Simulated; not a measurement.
**CH7N3W: one molecule under many settings**

How do the results and run time of CH7N3W respond when the settings are drawn wide?

Method: the settings change from run to run; program: unnamed code, Gaussian basis.

## (1) The geometry

An earlier PBE0-D4 in a triple-zeta def2 set relaxation fixed the geometry. W takes a core potential in def2 sets; no spin-orbit term is included.

SMILES `[CH3][W](=[NH])(=[NH])[NH2]`, 12 atoms, charge 0, spin multiplicity 1.

Atoms are counted from 1 here; the program's logs count them from 0.

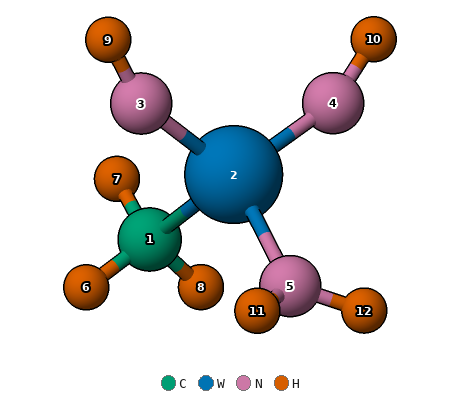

The structure; carbon teal, tungsten blue, nitrogen pink, hydrogen orange; atoms are numbered from 1 in the order of the file.

## (2) r2SCAN50/x2c-TZVPPall

This run has high accuracy, the search for lower states set to off.

in.yaml

```yaml
crystal:
  periodic: [false, false, false]
  atoms:
    - {symbol: C, position_ang: [-1.553837, 0.689879, 0.448530]}
    - {symbol: W, position_ang: [0.405675, -0.023282, 0.014020]}
    - {symbol: N, position_ang: [1.030360, -0.563509, 1.562826]}
    - {symbol: N, position_ang: [1.219210, 1.347084, -0.721598]}
    - {symbol: N, position_ang: [0.280429, -1.511637, -1.241168]}
    - {symbol: H, position_ang: [-2.151996, -0.108725, 0.895858]}
    - {symbol: H, position_ang: [-1.518205, 1.526019, 1.150254]}
    - {symbol: H, position_ang: [-2.039415, 1.032318, -0.469423]}
    - {symbol: H, position_ang: [1.649671, -0.566768, 2.357582]}
    - {symbol: H, position_ang: [1.910922, 2.075370, -0.801201]}
    - {symbol: H, position_ang: [0.330955, -2.479955, -0.962162]}
    - {symbol: H, position_ang: [0.436231, -1.416785, -2.233517]}
basis:
  gaussian: {orbitals: x2c-TZVPPall}
hamiltonian: {xc: {name: r2SCAN50}}
accuracy: high
scf: {lower_state_search: off}
output: {forces: true}
```

On the command line:

```bash
dft run in.yaml --threads 4 --pin off --events-out ev --progress --plain --max-ram 11315MiB
```

Log:

```text
Functional definition: r2SCAN50
  name "r2SCAN50"
  cite "Bursch, Neugebauer, Ehlert & Grimme, J. Chem. Phys. 156, 134105 (2022) doi:10.1063/5.0086040"
  cite "Furness, Kaplan, Ning, Perdew & Sun, J. Phys. Chem. Lett. 11, 8208 (2020) doi:10.1021/acs.jpclett.0c02405"
  cite "Furness, Kaplan, Ning, Perdew & Sun, J. Phys. Chem. Lett. 11, 9248 (2020) doi:10.1021/acs.jpclett.0c03077"
  parent r2scan
  parameter a = 0.5
  parameter k0 = 0.174
  parameter k1 = 0.065
  parameter a1 = 4.9479
  exchange = (1 - a)*r2scan_x(k0 = k0, k1 = k1, a1 = a1) + a*exact_x
  correlation = r2scan_c
these checks for a lower state are left out or cut short: stability, starts, cluster_reference, orbital_swaps, neighbouring_geometries, increment
5498 factors; integrals over basis functions are off by at most 5.9e-8 eV
mean field evaluation 1: about -444942.3656 eV, gradient 9.5e1 eV
mean field evaluation 2: about -444904.0623 eV, gradient 1.8e2 eV
mean field evaluation 4: about -444958.0667 eV, gradient 5.3e0 eV
mean field evaluation 8: about -444958.2177 eV, gradient 8.5e-1 eV
mean field evaluation 16: about -444958.2193 eV, gradient 1.1e-3 eV
mean field -444958.21925039 eV, -16351.9129539384 hartree, gradient 9.9e-8 eV, S^2 0.000000; 0 other end points of the search recorded, 0 dependent functions left out
the calculation of the forces begins
reference -444958.21925156 eV, -16351.9129539812 hartree; 54, 54 occupied and 265, 265 virtual orbitals, 5498 factors
Total energy: -444958.21925156 eV, -16351.9129539812 hartree
Relativity: scalar
Atom 0 at    -1.553837     0.689879     0.448530 Å, force     0.036304    -0.025519    -0.018746 eV/Å
Atom 1 at     0.405675    -0.023282     0.014020 Å, force     0.861037     0.293759     0.317401 eV/Å
Atom 2 at     1.030360    -0.563509     1.562826 Å, force    -0.260422     0.424410    -0.943123 eV/Å
Atom 3 at     1.219210     1.347084    -0.721598 Å, force    -0.383745    -0.826496     0.553403 eV/Å
Atom 4 at     0.280429    -1.511637    -1.241168 Å, force     0.127242     0.180559     0.162016 eV/Å
Atom 5 at    -2.151996    -0.108725     0.895858 Å, force     0.191825     0.235508    -0.140232 eV/Å
Atom 6 at    -1.518205     1.526019     1.150254 Å, force     0.011593    -0.262815    -0.218578 eV/Å
Atom 7 at    -2.039415     1.032318    -0.469423 Å, force     0.157814    -0.110405     0.273805 eV/Å
Atom 8 at     1.649671    -0.566768     2.357582 Å, force    -0.300896     0.021419    -0.396016 eV/Å
Atom 9 at     1.910922     2.075370    -0.801201 Å, force    -0.338692    -0.359960     0.059571 eV/Å
Atom 10 at     0.330955    -2.479955    -0.962162 Å, force    -0.026179     0.465620    -0.124791 eV/Å
Atom 11 at     0.436231    -1.416785    -2.233517 Å, force    -0.075880    -0.036078     0.475290 eV/Å
Dipole moment:     0.128786    -0.197229    -0.154165 e Å
Checks for a lower state left out: stability, starts, cluster_reference, orbital_swaps, neighbouring_geometries, increment
```

It took 54 s on 4 threads of Arm Neoverse V2, shared host; peak memory 3.2 GiB.

Largest force 1.067 eV/Å, dipole 1.35 D.

## (3) wB97X/x2c-TZVPPall

Options: charge +1, multiplicity 2, atoms shaken by 0.03 Å, the search for lower states set to light.

in.yaml

```yaml
crystal:
  periodic: [false, false, false]
  atoms:
    - {symbol: C, position_ang: [-1.541683, 0.696633, 0.469252]}
    - {symbol: W, position_ang: [0.414675, -0.051051, 0.020522]}
    - {symbol: N, position_ang: [1.051720, -0.554994, 1.573648]}
    - {symbol: N, position_ang: [1.183358, 1.393274, -0.690462]}
    - {symbol: N, position_ang: [0.277347, -1.494940, -1.195335]}
    - {symbol: H, position_ang: [-2.154938, -0.134970, 0.854351]}
    - {symbol: H, position_ang: [-1.502971, 1.573480, 1.168293]}
    - {symbol: H, position_ang: [-2.011827, 1.041876, -0.516890]}
    - {symbol: H, position_ang: [1.600342, -0.536146, 2.354113]}
    - {symbol: H, position_ang: [1.883644, 2.071488, -0.808290]}
    - {symbol: H, position_ang: [0.331089, -2.481982, -0.886622]}
    - {symbol: H, position_ang: [0.418512, -1.433927, -2.218192]}
basis:
  gaussian: {orbitals: x2c-TZVPPall}
total_charge: 1
magnetization: {spin_polarized: true, initial_magnetization: 1}
hamiltonian: {xc: {name: wB97X}}
scf: {lower_state_search: light}
output: {forces: true}
```

Launched as before.

Log:

```text
Functional definition: wB97X
  name "wB97X"
  cite "Chai & Head-Gordon, J. Chem. Phys. 128, 084106 (2008) doi:10.1063/1.2834918"
  cite "Becke, J. Chem. Phys. 107, 8554 (1997) doi:10.1063/1.475007"
  parameter omega = 0.3/bohr
  parameter cx = 0.157706
  parameter cx1 = 0.726479
  parameter cx2 = 1.04760
  parameter cx3 = -5.70635
  parameter cx4 = 13.2794
  parameter css1 = -4.33879
  parameter css2 = 18.2308
  parameter css3 = -31.7430
  parameter css4 = 17.2901
  parameter cos1 = 2.37031
  parameter cos2 = -11.3995
  parameter cos3 = 6.58405
  parameter cos4 = -3.78132
  # The coefficients of nought are those of the uniform gas.
  exchange = spin_sum(e_x_unif_sr(omega)*poly(b97_u_x, 1 - cx, cx1, cx2, cx3, cx4)) + cx*exact_x_sr(omega)
      + exact_x_lr(omega)
  correlation = spin_sum(e_c_pw_same_spin*poly(b97_u_same, 1, css1, css2, css3, css4))
      + integral(e_c_pw_opposite_spin*poly(b97_u_opposite, 1, cos1, cos2, cos3, cos4))
1962 factors; their error is unknown
373 factors; integrals over basis functions are off by at most 1.9e-5 eV
mean field evaluation 1: about -444963.0678 eV, gradient 8.0e1 eV
mean field evaluation 2: about -444910.6793 eV, gradient 1.5e2 eV
mean field evaluation 4: about -444984.7613 eV, gradient 5.6e0 eV
mean field evaluation 8: about -444984.9140 eV, gradient 8.2e-1 eV
mean field evaluation 16: about -444985.8396 eV, gradient 4.1e-1 eV
mean field evaluation 32: about -444985.7908 eV, gradient 2.8e-1 eV
mean field -444985.85895145 eV, -16352.9286942175 hartree, gradient 1.1e-5 eV, S^2 0.775774; 6 other end points of the search recorded, 0 dependent functions left out
the calculation of the forces begins
reference -444985.85890754 eV, -16352.9286926038 hartree; 54, 53 occupied and 265, 266 virtual orbitals, 1962 factors
Total energy: -444985.85890754 eV, -16352.9286926038 hartree
Relativity: scalar
Atom 0 at    -1.541683     0.696633     0.469252 Å, force    -0.078385     0.233326    -1.102652 eV/Å
Atom 1 at     0.414675    -0.051051     0.020522 Å, force    -2.293341    -2.196956     2.491992 eV/Å
Atom 2 at     1.051720    -0.554994     1.573648 Å, force    -1.664846     0.792576    -4.732642 eV/Å
Atom 3 at     1.183358     1.393274    -0.690462 Å, force     0.838526     1.248116    -0.007375 eV/Å
Atom 4 at     0.277347    -1.494940    -1.195335 Å, force     0.383950    -1.213165    -0.126162 eV/Å
Atom 5 at    -2.154938    -0.134970     0.854351 Å, force     0.164890     0.463841     0.074910 eV/Å
Atom 6 at    -1.502971     1.573480     1.168293 Å, force    -0.030115    -0.909046    -0.534270 eV/Å
Atom 7 at    -2.011827     1.041876    -0.516890 Å, force     0.623107    -0.393764     1.292210 eV/Å
Atom 8 at     1.600342    -0.536146     2.354113 Å, force     1.385594    -0.113843     2.880399 eV/Å
Atom 9 at     1.883644     2.071488    -0.808290 Å, force     1.081048     1.198092    -0.646258 eV/Å
Atom 10 at     0.331089    -2.481982    -0.886622 Å, force     0.009357     0.847685    -0.400491 eV/Å
Atom 11 at     0.418512    -1.433927    -2.218192 Å, force    -0.419785     0.043138     0.810339 eV/Å
Dipole moment:     0.327608     0.048627    -0.352081 e Å
```

Wall time 2.5 min (4 threads of Arm Neoverse V2, shared host); peak memory 3.5 GiB.

Largest force 5.079 eV/Å, ⟨S²⟩ 0.776.

## (4) PBE-QIDH/def2-SVPD

Set apart from the defaults: atoms shaken by 0.15 Å.

in.yaml

```yaml
crystal:
  periodic: [false, false, false]
  atoms:
    - {symbol: C, position_ang: [-1.384318, 0.640912, 0.599899]}
    - {symbol: W, position_ang: [0.293311, 0.139866, 0.162634]}
    - {symbol: N, position_ang: [0.861988, -0.645348, 1.623213]}
    - {symbol: N, position_ang: [1.709335, 1.353641, -0.787026]}
    - {symbol: N, position_ang: [0.270660, -1.505382, -1.225458]}
    - {symbol: H, position_ang: [-2.375771, -0.092482, 1.169343]}
    - {symbol: H, position_ang: [-1.537632, 1.576832, 1.007251]}
    - {symbol: H, position_ang: [-2.036377, 1.225482, -0.387711]}
    - {symbol: H, position_ang: [1.742281, -0.434842, 2.244428]}
    - {symbol: H, position_ang: [1.861188, 2.171024, -0.790873]}
    - {symbol: H, position_ang: [0.471532, -2.544437, -0.792434]}
    - {symbol: H, position_ang: [0.233800, -1.305423, -1.991630]}
basis:
  gaussian: {orbitals: def2-SVPD}
hamiltonian: {xc: {name: PBE-QIDH}}
```

Launched as before.

Log:

```text
Functional definition: PBE-QIDH
  name "PBE-QIDH"
  cite "Brémond, Sancho-García, Pérez-Jiménez & Adamo, J. Chem. Phys. 141, 031101 (2014) doi:10.1063/1.4890314"
  cite "Perdew, Burke & Ernzerhof, Phys. Rev. Lett. 77, 3865 (1996) doi:10.1103/PhysRevLett.77.3865"
  parameter a = 3^(-1/3)
  parameter c = 1/3
  exchange = (1 - a)*pbe_x + a*exact_x
  correlation = (1 - c)*pbe_c + c*(mp2_os + mp2_ss)
1660 factors; integrals over basis functions are off by at most 1.1e-3 eV
mean field evaluation 1: about -7394.0273 eV, gradient 8.6e1 eV
mean field evaluation 2: about -7394.2650 eV, gradient 8.6e1 eV
mean field evaluation 4: about -7407.8315 eV, gradient 3.5e1 eV
mean field evaluation 8: about -7410.9966 eV, gradient 8.5e-1 eV
mean field evaluation 16: about -7411.0180 eV, gradient 2.1e-2 eV
mean field evaluation 32: about -7361.9384 eV, gradient 9.3e1 eV
mean field -7411.01799453 eV, -272.3498879305 hartree, gradient 7.3e-6 eV, S^2 0.000000; 0 other end points of the search recorded, 0 dependent functions left out; unrestricted orbitals would lower it
4 core orbitals not correlated: weight in the atoms' cores, before any rotation towards them, 1.000 or more for the frozen orbitals, at most 0.000 for the correlated occupied ones
reference -7411.01801514 eV, -272.3498886881 hartree; 20, 20 occupied and 147, 147 virtual orbitals, 1660 factors
second order -36.36404377 eV of doubles, -0.00000000 eV of singles
Total energy: -7423.13936307 eV, -272.7953400082 hartree
```

Run time: 5.5 s. Hardware: 4 threads of Arm Neoverse V2, shared host; peak memory 0.56 GiB.

## (5) SVWN5/def2-SVPD

in.yaml

```yaml
crystal:
  periodic: [false, false, false]
  atoms:
    - {symbol: C, position_ang: [-1.553837, 0.689879, 0.448530]}
    - {symbol: W, position_ang: [0.405675, -0.023282, 0.014020]}
    - {symbol: N, position_ang: [1.030360, -0.563509, 1.562826]}
    - {symbol: N, position_ang: [1.219210, 1.347084, -0.721598]}
    - {symbol: N, position_ang: [0.280429, -1.511637, -1.241168]}
    - {symbol: H, position_ang: [-2.151996, -0.108725, 0.895858]}
    - {symbol: H, position_ang: [-1.518205, 1.526019, 1.150254]}
    - {symbol: H, position_ang: [-2.039415, 1.032318, -0.469423]}
    - {symbol: H, position_ang: [1.649671, -0.566768, 2.357582]}
    - {symbol: H, position_ang: [1.910922, 2.075370, -0.801201]}
    - {symbol: H, position_ang: [0.330955, -2.479955, -0.962162]}
    - {symbol: H, position_ang: [0.436231, -1.416785, -2.233517]}
basis:
  gaussian: {orbitals: def2-SVPD}
hamiltonian: {xc: {name: SVWN5}}
output: {forces: true}
```

Same command.

Log:

```text
Functional definition: SVWN5
  name "SVWN5"
  cite "Dirac, Proc. Camb. Phil. Soc. 26, 376 (1930) doi:10.1017/S0305004100016108"
  cite "Slater, Phys. Rev. 81, 385 (1951) doi:10.1103/PhysRev.81.385"
  cite "Vosko, Wilk & Nusair, Can. J. Phys. 58, 1200 (1980) doi:10.1139/p80-159"
  exchange = slater_x
  correlation = vwn5_c
1458 factors; their error is unknown
mean field evaluation 1: about -7363.3118 eV, gradient 1.3e2 eV
mean field evaluation 2: about -7185.3913 eV, gradient 2.8e2 eV
mean field evaluation 4: about -7393.9652 eV, gradient 3.0e1 eV
mean field evaluation 8: about -7395.9131 eV, gradient 1.2e0 eV
mean field evaluation 16: about -7395.8409 eV, gradient 1.5e-2 eV
mean field -7395.84092712 eV, -271.7921409905 hartree, gradient 2.4e-5 eV, S^2 0.000000; 0 other end points of the search recorded, 0 dependent functions left out
the calculation of the forces begins
reference -7395.84098853 eV, -271.7921432475 hartree; 24, 24 occupied and 147, 147 virtual orbitals, 1458 factors
Total energy: -7395.84098853 eV, -271.7921432475 hartree
Atom 0 at    -1.553837     0.689879     0.448530 Å, force     0.743817    -0.276755    -0.170362 eV/Å
Atom 1 at     0.405675    -0.023282     0.014020 Å, force    -0.843816    -0.258105    -0.285160 eV/Å
Atom 2 at     1.030360    -0.563509     1.562826 Å, force    -0.211052    -0.138701    -0.051749 eV/Å
Atom 3 at     1.219210     1.347084    -0.721598 Å, force    -0.202917    -0.058142    -0.147658 eV/Å
Atom 4 at     0.280429    -1.511637    -1.241168 Å, force    -0.079034     0.572204     0.472351 eV/Å
Atom 5 at    -2.151996    -0.108725     0.895858 Å, force    -0.275824    -0.429724     0.239992 eV/Å
Atom 6 at    -1.518205     1.526019     1.150254 Å, force     0.031842     0.447896     0.377027 eV/Å
Atom 7 at    -2.039415     1.032318    -0.469423 Å, force    -0.215537     0.179789    -0.489144 eV/Å
Atom 8 at     1.649671    -0.566768     2.357582 Å, force     0.445989     0.000852     0.558030 eV/Å
Atom 9 at     1.910922     2.075370    -0.801201 Å, force     0.496431     0.511016    -0.051967 eV/Å
Atom 10 at     0.330955    -2.479955    -0.962162 Å, force     0.016587    -0.663633     0.238815 eV/Å
Atom 11 at     0.436231    -1.416785    -2.233517 Å, force     0.093514     0.113304    -0.690175 eV/Å
Dipole moment:     0.132747    -0.199802    -0.156001 e Å
```

It took 1.3 s on 4 threads of Arm Neoverse V2, shared host.

Largest force 0.927 eV/Å, dipole 1.37 D.

(Part 1 of 2 ends here.)
